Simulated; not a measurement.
Single-point calculation of Ge

System: Ge (1 atom in the cell).
Method: DFT, PBEsol, plane waves, PAW, no spin polarisation.

The structure derives from a Materials Project entry. Some settings of this run were made unusual or wrong on purpose. Figures and captions count atoms from 1; the log counts them from 0 in places.

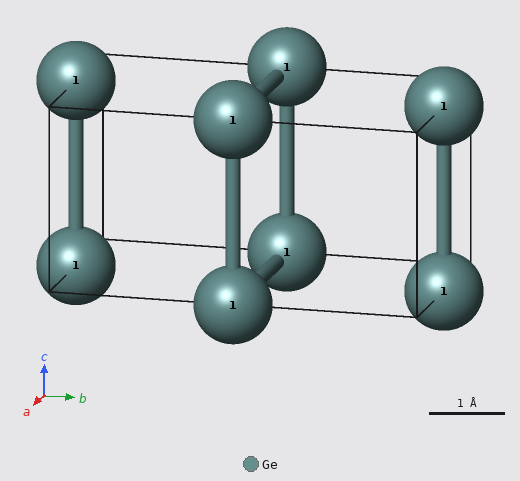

**Figure 1.** The input geometry (ball-and-stick view of the cell 2 times as large as that of the calculation, set on its symmetry axes, seen slightly off an axis; atoms are numbered from 1 in the order of the input).

What the run reported

| quantity | value |
| --- | --- |
| outcome | converged |
| space group (tolerance 0.01 Å) | Cmmm (65) |
| electrons treated | 14 |
| free energy | −4256.1190 eV |
| Fermi energy | 11.027 eV |
| gap on the k-point mesh | none (metallic) |
| pressure | 19.66 GPa |
| largest force (length of the vector) | under 0.001 eV/Å |
| hardware | 1 thread of Arm Neoverse V2, 112 GiB of memory available, shared host |
| wall time | 49 s |
| peak memory | 1.1 GiB |

What went wrong

This input holds a deliberate fault: a smearing of electronvolts (`scf.occupations`). So wide a smearing fills empty bands and washes out gaps and moments. The run converged all the same; its numbers are those of the faulty input and shouldn't be used.

Input file
```yaml
crystal:
  lattice:
    - [1.4015477716, -2.5540192464, 0.0]
    - [1.4015477716, 2.5540192464, 0.0]
    - [0.0, 0.0, 2.5717766702]
  atoms:
    - { symbol: Ge, position: [0.5, 0.5, 0.0] }
basis:
  ecutwfc: 420
kpoints:
  mp_grid: { grid: [28, 28, 26] }
hamiltonian:
  xc: pbesol
scf:
  occupations: { method: fermi_dirac, width: 2.0 }
  max_iter: 75
output:
  forces: true
  eigenvalues: true
  stress: true
```

Run as:
```bash
dft run input.yaml --threads 1 --pin off --max-ram 2560MiB --backend cpu --events-out ev --progress --plain --runs-dir out
```

Output
```
band count auto-derived: 19 (N_el = 14.0; filled up to band 7; 11 by the electrons, moments and atoms)
Engine: dft, aarch64-unknown-linux-gnu
Pseudopotentials: kind: paw
Pseudopotential: Ge, paw, valence charge 14, recommended cutoff 420 eV (normal), Ge.paw
Functional definition: PBEsol
  exchange = pbesol_x
  correlation = pbesol_c
Crystal: 1 atoms, lattice volume = 18.412 Å³
Basis set: ecut = 420 eV, 357 PW (Γ), exchange–correlation on 40×40×36 points (8 copies of the dense FFT grid, shifted against one another)
Bands: 19, of which v1, the nominal top of the filled ones, is band 7 counted from 1 (6 counted from 0)
Symmetry: 8 space group operations
Space group: Cmmm (ITA 65), of the structure as read, at distance tolerance 2.6e-5 Å
k-points: 2954 of 20384
Non-local potential: Ge, projectors of the file, l = 0: 2, l = 1: 2, l = 2: 3, l = 3: 1
PAW form: soft (Blöchl's): semilocal exchange-correlation on the pseudo side does not see the compensation charge
PAW frozen core: Ge, regenerated for the run's functional, and the local potential with it (the file was generated under x = pbe(κ = 0.804, μ = 0.2195149727645171), c = pbe(β = 0.06672455060314922))
PAW one-centre angular grid: Ge, 590 points (default); XC on 64 Gauss nodes
Initial density: superposition of atomic densities (neutral atoms: chi_scale 0, normalization atom), corrected by the library's trained network
Initial wavefunctions: pseudopotential atomic-orbital guess
Functional: x = pbesol(κ = 0.804, μ = 0.12345679012345678), c = pbesol(β = 0.046)
SCF iter   1: F=—  HF=-4256.119665 eV  |F-HF|=—  |Δ(HF+E_count)|=         —  Δρ=5.78e-3  dr2=4.36e-3  ethr=1.77e-3  ⟨swp⟩=4.7  Hψ=253054  notcnv=0
preconditioner: auto → none  [metal: Δε(μ)=0.004 eV  Ē_g=39.303 eV  σ=2.000 eV  W_gap=0.00  n_scr=8 (ndim 8)  ℏωp=32.4 eV  f_vac=0.000  D(μ)=0.43/eV (n_scr^D=0)  sad-step TF]
SCF iter   2: F=—  HF=-4256.119210 eV  |F-HF|=—  |Δ(HF+E_count)|=   4.55e-4  Δρ=3.58e-3  dr2=1.69e-3  ethr=3.12e-5  ⟨swp⟩=1.0  Hψ=79758  notcnv=0
SCF iter   3: F=—  HF=-4256.119037 eV  |F-HF|=—  |Δ(HF+E_count)|=   1.73e-4  Δρ=6.40e-4  dr2=5.75e-5  ethr=1.21e-5  ⟨swp⟩=1.0  Hψ=56132  notcnv=0
SCF iter   4: F=—  HF=-4256.118979 eV  |F-HF|=—  |Δ(HF+E_count)|=   5.81e-5  Δρ=2.43e-4  dr2=7.98e-6  ethr=4.11e-7  ⟨swp⟩=2.2  Hψ=73707  notcnv=0
SCF iter   5: F=—  HF=-4256.118977 eV  |F-HF|=—  |Δ(HF+E_count)|=   1.97e-6  Δρ=6.52e-5  dr2=6.33e-7  ethr=5.70e-8  ⟨swp⟩=2.0  Hψ=77723  notcnv=0
SCF iter   6: F=—  HF=-4256.118977 eV  |F-HF|=—  |Δ(HF+E_count)|=   2.09e-7  Δρ=2.74e-5  dr2=1.17e-7  ethr=7.14e-10  ⟨swp⟩=5.1  Hψ=208957  notcnv=0
SCF iter   7: F=-4256.118976 eV  HF=-4256.118976 eV  |F-HF|=1.15e-9  |Δ(HF+E_count)|=   7.52e-8  Δρ=2.02e-6  dr2=6.26e-10  ethr=7.14e-10  ⟨swp⟩=4.3  Hψ=149902  notcnv=0
SCF 1 converged in 7 iterations: F = -4256.118976 eV  dr2 = 6.26e-10
  greatest PAW one-centre occupation: 0.998 electrons in one spin orbital (limit 2), on the Ge atom at site 0 (counted from 0), in its partial waves of l = 2
```

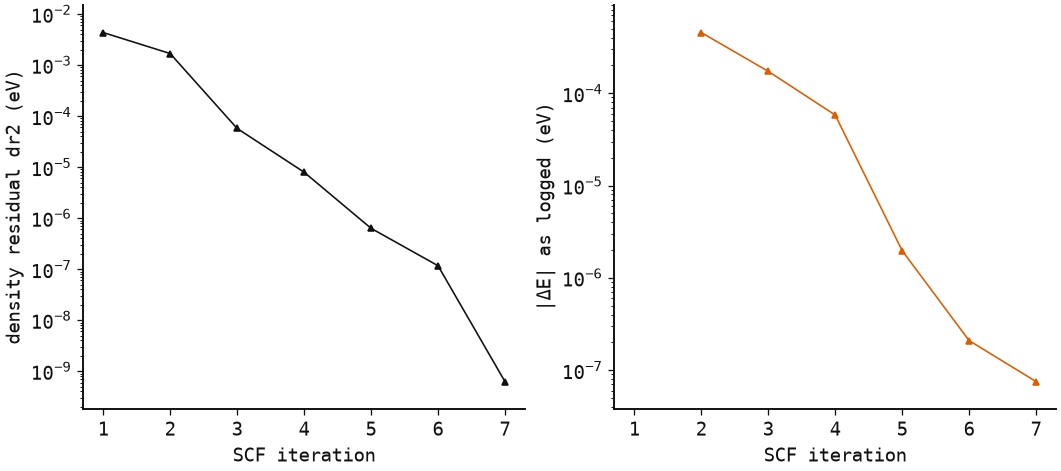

**Figure 2.** Convergence of the self-consistent field: density residual dr2 and size of the energy change against the SCF iteration. The residual falls at every step.

```
SCF converged after 7 iterations
Free energy (F): -4256.118976 eV
Harris-Foulkes:  -4256.118976 eV  (|F-HF|=1.15e-9)
Internal energy: -4250.541498 eV  (E = F + TS)
E sigma→0 (E₀):  -4253.330237 eV
Entropy (-TS):   -5.577478 eV (-5577.478 meV/atom)
Fermi energy:    11.026510 eV
--- Per-component energies (eV) ---
  E_band       = -107.928271
  E_kinetic    = 113.983570
  E_local      = -2141.950052  (includes V_loc(G=0)·N_el)
  E_nonlocal   = 418.618636
  E_hartree    = 938.066846
  E_xc         = -75.289200
  E_vxc        = -65.073752  (∫ρ·V_xc dr)
  E_paw        = -1977.188065  (= ΣΔE_a)
  E_vpaw       = -309.642101  (= ΣTr[D̂ρ^β])
  E_aug_tail   = 0.000303  (compensation charges beyond the density's cutoff)
  E_ewald      = -1527.701472
  E_core_change = 0.917936  (= ΣΔE_core)
  E_smearing   = -5.577478  (= −TS)
  E_closure    = -0.000000  (closes the sum)
  Σ components = -4256.118976   (vs F -4256.118976, Δ=0.00e0)
--- Forces (eV/Å), atoms counted from 1 ---
  atom   1  Ge    -0.00000000     0.00000000     0.00000000
  max |Σ_I F_I| component: 6.31e-30 eV/Å
--- Stress (GPa, compression-positive) ---
       18.172808      -0.000000       0.000000
       -0.000000      16.020243       0.000000
        0.000000       0.000000      24.784756
  P = ⅓ Tr σ = 19.6593 GPa (196.593 kbar)
--- Band table (eV; the first three rows and the last of 2954) ---
  k-point 0: bands = ["-13.5753", "-13.4150", "-13.3765", "-13.2614", "-13.2555", "-2.2215", "18.4104", "19.2893", "19.4360", "22.0744", "24.0469", "25.6396", "26.2782", "26.3582", "42.4486", "42.5464", "42.9560", "43.5237", "43.5583"]
  k-point 1: bands = ["-13.5710", "-13.4147", "-13.3763", "-13.2629", "-13.2570", "-2.1887", "18.4436", "18.6212", "19.4694", "22.6028", "24.1404", "25.6686", "26.3899", "26.4269", "40.9214", "41.9710", "42.6329", "44.1289", "44.1587"]
  k-point 2: bands = ["-13.5582", "-13.4140", "-13.3757", "-13.2675", "-13.2615", "-2.0901", "17.3313", "18.5429", "19.5691", "23.3385", "24.4728", "25.7570", "26.4848", "26.9562", "39.4043", "40.4582", "41.7669", "42.9232", "43.9894"]
  k-point 2953: bands = ["-13.4452", "-13.4290", "-13.3743", "-13.2652", "-13.1779", "7.1988", "8.5971", "9.0266", "14.3754", "19.3271", "24.7268", "25.6138", "25.6418", "43.6854", "43.6973", "44.0243", "46.5464", "47.1363", "47.9759"]
```
